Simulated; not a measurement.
**Geometry relaxation of CH5FS2Si**

System: CH5FS2Si, SMILES C[SiH](F)SS.
Method: RKS PBE-D4/def2-SVP.

The geometry: force-field start. Figures and captions count atoms from 1; the log counts them from 0 in places.

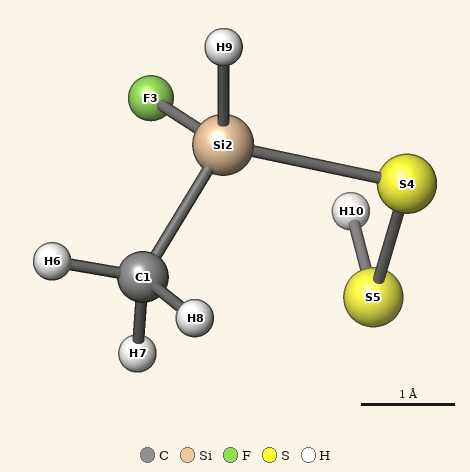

*The starting structure (ball-and-stick view, seen at a tilt; atoms are numbered from 1 in the order of the input).*

Bond lengths as drawn: C–H 1.05 to 1.14 Å, C–Si 1.81 Å, F–Si 1.58 Å, H–S 1.34 Å, H–Si 1.46 Å, S–S 2.03 Å and S–Si 2.14 Å.

**Input**
```yaml
crystal:
  periodic: [false, false, false]
  atoms:
    - {symbol: C, position_ang: [-0.813700, -0.609800, 1.077000]}
    - {symbol: Si, position_ang: [0.496900, -0.707600, -0.166300]}
    - {symbol: F, position_ang: [1.774600, 0.025100, 0.399800]}
    - {symbol: S, position_ang: [0.012500, 0.255700, -2.015500]}
    - {symbol: S, position_ang: [-0.062500, 2.200200, -1.422400]}
    - {symbol: H, position_ang: [-0.597900, -1.051600, 1.999500]}
    - {symbol: H, position_ang: [-1.058500, 0.481000, 1.310800]}
    - {symbol: H, position_ang: [-1.745400, -1.007200, 0.688200]}
    - {symbol: H, position_ang: [0.826000, -2.111300, -0.395800]}
    - {symbol: H, position_ang: [1.251100, 2.474300, -1.472300]}
basis:
  gaussian: {orbitals: def2-SVP}
hamiltonian: {xc: pbe, dispersion: d4}
relax: {f_tol: 0.03, max_steps: 200}
```

Machine: 4 threads of AMD EPYC, 23 GiB of memory available, shared host.

Command:
```bash
dft run in.yaml --threads 4 --pin off --events-out ev --progress --plain --max-ram 10444MiB
```

**The program's output**
```
Functional definition: PBE
  name "PBE"
  cite "Perdew, Burke & Ernzerhof, Phys. Rev. Lett. 77, 3865 (1996) doi:10.1103/PhysRevLett.77.3865"
  parent pbe
  parameter kappa = 0.804
  parameter beta = 0.06672455060314922
  exchange = pbe_x(kappa = kappa, mu = beta*pi^2/3)
  correlation = pbe_c(beta = beta)
1202 factors; their error is unknown
mean field evaluation 1: about -33348.5155 eV, gradient 5.9e1 eV
mean field evaluation 2: about -33337.7835 eV, gradient 8.7e1 eV
mean field evaluation 4: about -33356.2251 eV, gradient 6.7e0 eV
mean field evaluation 8: about -33356.3244 eV, gradient 1.1e-1 eV
mean field evaluation 16: about -33356.2399 eV, gradient 3.2e-4 eV
mean field -33356.23987475 eV, -1225.8192057257 hartree, gradient 6.6e-5 eV, S^2 0.000000; 0 other end points of the search recorded, 0 dependent functions left out
the calculation of the forces begins
reference -33356.23990804 eV, -1225.8192069492 hartree; 33, 33 occupied and 74, 74 virtual orbitals, 1202 factors
relax step   1: F+E_penalty+E_count = -33356.52416811 eV  Δ(F+E_penalty+E_count) = +0.000e0 eV  max|allowed force component| = 2.735e0 eV/Å  Δτ_max = 0.0000 Å  (28 SCF iters, accepted)
these checks for a lower state are left out or cut short: starts, cluster_reference, orbital_swaps, neighbouring_geometries, increment
1202 factors; their error is unknown
mean field -33356.54397068 eV, -1225.8303810450 hartree, gradient 1.8e-5 eV, S^2 0.000000; 0 other end points of the search recorded, 0 dependent functions left out
the calculation of the forces begins
reference -33356.54400405 eV, -1225.8303822711 hartree; 33, 33 occupied and 74, 74 virtual orbitals, 1202 factors
relax step   2: F+E_penalty+E_count = -33356.82840956 eV  Δ(F+E_penalty+E_count) = -3.042e-1 eV  max|allowed force component| = 1.039e0 eV/Å  Δτ_max = 0.1230 Å  (28 SCF iters, accepted)
these checks for a lower state are left out or cut short: starts, cluster_reference, orbital_swaps, neighbouring_geometries, increment
1202 factors; their error is unknown
mean field evaluation 32: about -33356.5891 eV, gradient 9.4e-6 eV
mean field -33356.58913031 eV, -1225.8320406307 hartree, gradient 9.4e-6 eV, S^2 0.000000; 0 other end points of the search recorded, 0 dependent functions left out
the calculation of the forces begins
reference -33356.58916360 eV, -1225.8320418542 hartree; 33, 33 occupied and 74, 74 virtual orbitals, 1202 factors
relax step   3: F+E_penalty+E_count = -33356.87207368 eV  Δ(F+E_penalty+E_count) = -4.366e-2 eV  max|allowed force component| = 3.037e-1 eV/Å  Δτ_max = 0.0748 Å  (29 SCF iters, accepted)
these checks for a lower state are left out or cut short: starts, cluster_reference, orbital_swaps, neighbouring_geometries, increment
1202 factors; their error is unknown
mean field -33356.60092289 eV, -1225.8324740001 hartree, gradient 1.9e-5 eV, S^2 0.000000; 0 other end points of the search recorded, 0 dependent functions left out
the calculation of the forces begins
reference -33356.60095624 eV, -1225.8324752256 hartree; 33, 33 occupied and 74, 74 virtual orbitals, 1202 factors
relax step   4: F+E_penalty+E_count = -33356.88373778 eV  Δ(F+E_penalty+E_count) = -1.166e-2 eV  max|allowed force component| = 1.256e-1 eV/Å  Δτ_max = 0.0669 Å  (28 SCF iters, accepted)
these checks for a lower state are left out or cut short: starts, cluster_reference, orbital_swaps, neighbouring_geometries, increment
1202 factors; their error is unknown
mean field -33356.60547172 eV, -1225.8326411663 hartree, gradient 2.5e-5 eV, S^2 0.000000; 0 other end points of the search recorded, 0 dependent functions left out
the calculation of the forces begins
reference -33356.60550505 eV, -1225.8326423913 hartree; 33, 33 occupied and 74, 74 virtual orbitals, 1202 factors
relax step   5: F+E_penalty+E_count = -33356.88814579 eV  Δ(F+E_penalty+E_count) = -4.408e-3 eV  max|allowed force component| = 7.234e-2 eV/Å  Δτ_max = 0.0623 Å  (28 SCF iters, accepted)
these checks for a lower state are left out or cut short: starts, cluster_reference, orbital_swaps, neighbouring_geometries, increment
1202 factors; their error is unknown
mean field -33356.60744778 eV, -1225.8327137853 hartree, gradient 1.8e-5 eV, S^2 0.000000; 0 other end points of the search recorded, 0 dependent functions left out
the calculation of the forces begins
reference -33356.60748113 eV, -1225.8327150111 hartree; 33, 33 occupied and 74, 74 virtual orbitals, 1202 factors
relax step   6: F+E_penalty+E_count = -33356.89037135 eV  Δ(F+E_penalty+E_count) = -2.226e-3 eV  max|allowed force component| = 2.937e-2 eV/Å  Δτ_max = 0.0180 Å  (29 SCF iters, accepted)
1202 factors; their error is unknown
mean field evaluation 64: about -33356.6923 eV, gradient 1.4e-1 eV
```

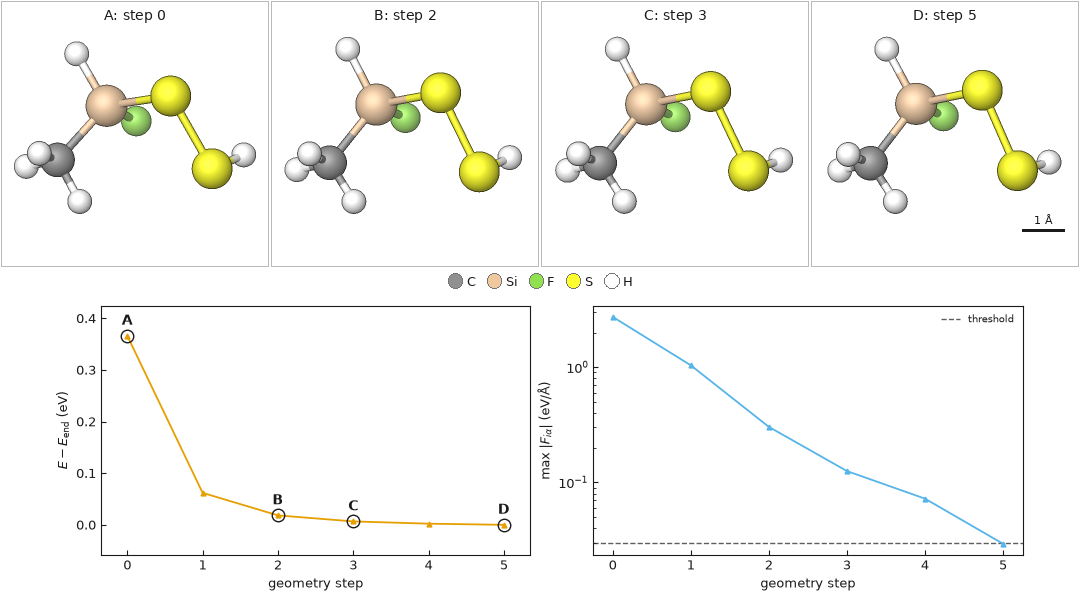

*Frames of the relaxation (ball-and-stick view, seen at a tilt) above the curves, on which the letters mark them (the first geometry is step 0 here and step 1 in the log).*

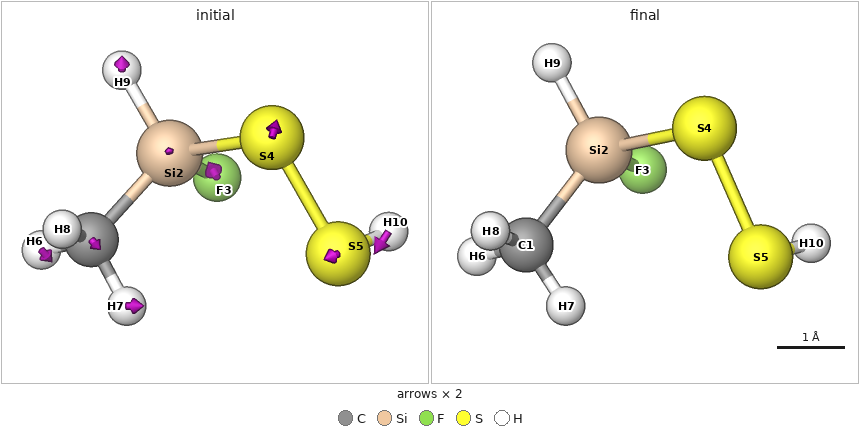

*Before (left) and after (right) the relaxation, at one scale (ball-and-stick view, seen at a tilt). The pink arrows give the displacements, magnified 2 times.*

The energy falls by 0.366 eV in 5 geometry steps. Largest force component: 2.7 eV/Å at the start, 0.029 eV/Å at the end. The largest move after the best rigid fit is that of H10, 0.21 Å. Largest moves by element: H 0.21 Å, F 0.20 Å, S 0.16 Å, C 0.11 Å, Si 0.05 Å. Among the contacts that change: S4–S5 2.034 → 2.122 Å, Si2–F3 1.578 → 1.644 Å, C1–H6 1.045 → 1.109 Å, C1–Si2 1.809 → 1.865 Å. Among the angles that change: S4–Si2–H9 110.4° → 104.3°, Si2–C1–H6 115.7° → 109.9°, C1–Si2–H9 108.9° → 114.1°. (Atoms are counted from 1 in the order of the input.)

```
mean field -33356.60744778 eV, -1225.8327137853 hartree, gradient 1.8e-5 eV, S^2 0.000000; 1 other end points of the search recorded, 0 dependent functions left out
the calculation of the forces begins
reference -33356.60748113 eV, -1225.8327150111 hartree; 33, 33 occupied and 74, 74 virtual orbitals, 1202 factors
Total energy: -33356.89040471 eV, -1225.8431122606 hartree
Atom 0 at    -0.843126    -0.501526     1.062669 Å, force    -0.007592    -0.015438    -0.013175 eV/Å
Atom 1 at     0.528679    -0.748833    -0.176275 Å, force     0.025646     0.014499    -0.012214 eV/Å
Atom 2 at     1.911082    -0.112260     0.446192 Å, force    -0.012527     0.002088    -0.002450 eV/Å
Atom 3 at     0.129682     0.183058    -2.088084 Å, force     0.006367     0.008114     0.027960 eV/Å
Atom 4 at    -0.192176     2.155130    -1.372903 Å, force     0.020594    -0.000170    -0.016004 eV/Å
Atom 5 at    -0.548114    -0.928250     2.042305 Å, force    -0.011647     0.003712     0.026371 eV/Å
Atom 6 at    -1.059657     0.577140     1.193542 Å, force     0.017652     0.000607    -0.006724 eV/Å
Atom 7 at    -1.766930    -1.008390     0.717634 Å, force     0.010136     0.001078     0.001552 eV/Å
Atom 8 at     0.798367    -2.187091    -0.512433 Å, force    -0.019264    -0.017138    -0.007715 eV/Å
Atom 9 at     1.125293     2.519822    -1.309647 Å, force    -0.029366     0.002648     0.002400 eV/Å
Dipole moment:    -0.129835    -0.039116     0.211185 e Å
```

**Trajectory as extended XYZ (Å, eV, eV/Å), 6 frames, from step=1 to step=6**
```
10
Properties=species:S:1:pos:R:3:forces:R:3 step=1 energy=-33356.52417
C    -0.8137   -0.6098    1.0770   -1.2933   2.7351  -0.8004
Si    0.4969   -0.7076   -0.1663   -1.1296  -0.5991  -0.5727
F     1.7746    0.0251    0.3998    2.0858   1.0814   0.8669
S     0.0125    0.2557   -2.0155   -0.0704  -1.2169  -0.9934
S    -0.0625    2.2002   -1.4224   -0.7447   1.0680   0.5063
H    -0.5979   -1.0516    1.9995    0.6350  -1.2029   2.0171
H    -1.0585    0.4810    1.3108    0.3006  -0.7566  -0.2529
H    -1.7454   -1.0072    0.6882   -0.6608  -0.5022  -0.2768
H     0.8260   -2.1113   -0.3958    0.2253  -0.7348  -0.4760
H     1.2511    2.4743   -1.4723    0.6519   0.1279  -0.0182
10
Properties=species:S:1:pos:R:3:forces:R:3 step=2 energy=-33356.82841
C    -0.8349   -0.5486    1.0791   -0.5882   0.9074   0.0039
Si    0.5267   -0.7110   -0.1465   -0.7346  -0.5969  -0.8314
F     1.8501   -0.0046    0.4253    1.0390   0.5173   0.4348
S     0.0239    0.1704   -2.0619    0.1360  -0.0523   0.0127
S    -0.1114    2.1591   -1.3709   -0.3694   0.1929   0.0489
H    -0.6084   -1.0099    2.0410    0.1885  -0.3306   0.4909
H    -1.0577    0.5328    1.2750    0.1559  -0.3118  -0.1110
H    -1.7660   -0.9863    0.6801   -0.1004  -0.1756  -0.0685
H     0.8504   -2.1248   -0.5156    0.0359  -0.1287   0.0481
H     1.2104    2.4717   -1.4026    0.2374  -0.0216  -0.0284
10
Properties=species:S:1:pos:R:3:forces:R:3 step=3 energy=-33356.87207
C    -0.8437   -0.5248    1.0713   -0.1096  -0.0406   0.1646
Si    0.5391   -0.7346   -0.1554   -0.3037  -0.1284  -0.2881
F     1.8989   -0.0502    0.4336    0.2831   0.1247   0.1403
S     0.0526    0.1996   -2.0543   -0.0145  -0.0341   0.0147
S    -0.1697    2.2061   -1.3714    0.2126  -0.2192  -0.0255
H    -0.6008   -0.9872    2.0525    0.0011   0.0289  -0.0791
H    -1.0487    0.5524    1.2324    0.0141   0.0149  -0.0105
H    -1.7690   -0.9961    0.6759    0.0751   0.0110   0.0288
H     0.8468   -2.1700   -0.4995   -0.0355   0.0937   0.0021
H     1.1776    2.4535   -1.3821   -0.1230   0.1490   0.0528
10
Properties=species:S:1:pos:R:3:forces:R:3 step=4 energy=-33356.88374
C    -0.8481   -0.5190    1.0737    0.0131  -0.1255   0.0695
Si    0.5298   -0.7413   -0.1664   -0.0198  -0.0183  -0.0353
F     1.9056   -0.0642    0.4260   -0.0256  -0.0157   0.0011
S     0.0643    0.1790   -2.0737    0.0842   0.1168   0.0745
S    -0.1575    2.1770   -1.3683    0.0524  -0.0697  -0.0209
H    -0.5860   -0.9629    2.0602   -0.0072   0.0595  -0.1256
H    -1.0595    0.5584    1.2120   -0.0145   0.0469   0.0113
H    -1.7680   -1.0142    0.6955    0.0554   0.0351   0.0327
H     0.8292   -2.1778   -0.5029   -0.0327   0.0489   0.0073
H     1.1733    2.5136   -1.3531   -0.1054  -0.0779  -0.0146
10
Properties=species:S:1:pos:R:3:forces:R:3 step=5 energy=-33356.88815
C    -0.8437   -0.5007    1.0599   -0.0226  -0.0332  -0.0089
Si    0.5310   -0.7431   -0.1758   -0.0375  -0.0233  -0.0261
F     1.9114   -0.1164    0.4594   -0.0028   0.0449  -0.0415
S     0.1117    0.1820   -2.0887    0.0723   0.0282   0.0597
S    -0.1892    2.1608   -1.3788    0.0083  -0.0136  -0.0064
H    -0.5422   -0.9347    2.0338   -0.0255   0.0040   0.0590
H    -1.0634    0.5758    1.2002    0.0238   0.0076  -0.0083
H    -1.7682   -1.0082    0.7152    0.0373   0.0092   0.0013
H     0.8045   -2.1812   -0.5085   -0.0264  -0.0201  -0.0205
H     1.1312    2.5145   -1.3137   -0.0269  -0.0037  -0.0083
10
Properties=species:S:1:pos:R:3:forces:R:3 step=6 energy=-33356.89037
C    -0.8431   -0.5015    1.0627   -0.0076  -0.0154  -0.0132
Si    0.5287   -0.7488   -0.1763    0.0256   0.0145  -0.0122
F     1.9111   -0.1123    0.4462   -0.0125   0.0021  -0.0024
S     0.1297    0.1831   -2.0881    0.0064   0.0081   0.0280
S    -0.1922    2.1551   -1.3729    0.0206  -0.0002  -0.0160
H    -0.5481   -0.9283    2.0423   -0.0116   0.0037   0.0264
H    -1.0597    0.5771    1.1935    0.0177   0.0006  -0.0067
H    -1.7669   -1.0084    0.7176    0.0101   0.0011   0.0016
H     0.7984   -2.1871   -0.5124   -0.0193  -0.0171  -0.0077
H     1.1253    2.5198   -1.3096   -0.0294   0.0026   0.0024
```

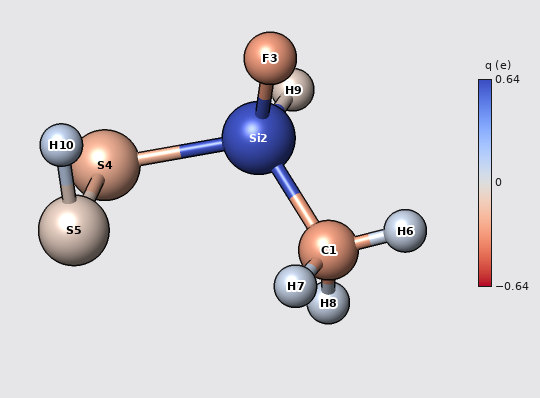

*Mulliken charges, as the colour of each atom (ball-and-stick view, seen at a tilt; atoms are numbered from 1 in the order of the input; Mulliken charges depend strongly on the basis).*

By element: C −0.29, Si +0.61, F −0.30, S −0.22 to −0.08 and H −0.07 to +0.11 e.

**Results in brief**

- outcome: converged
- total energy: −33356.8904 eV
- mean-field energy: −33356.6075 eV
- dispersion energy: −0.2829 eV
- SCF solution under orbital rotations: stable
- largest force (length of the vector) at the end: 0.032 eV/Å
- dipole moment: 1.21 D
- wall time: 7 s (CPU time 23 s)
- peak memory: 0.17 GiB
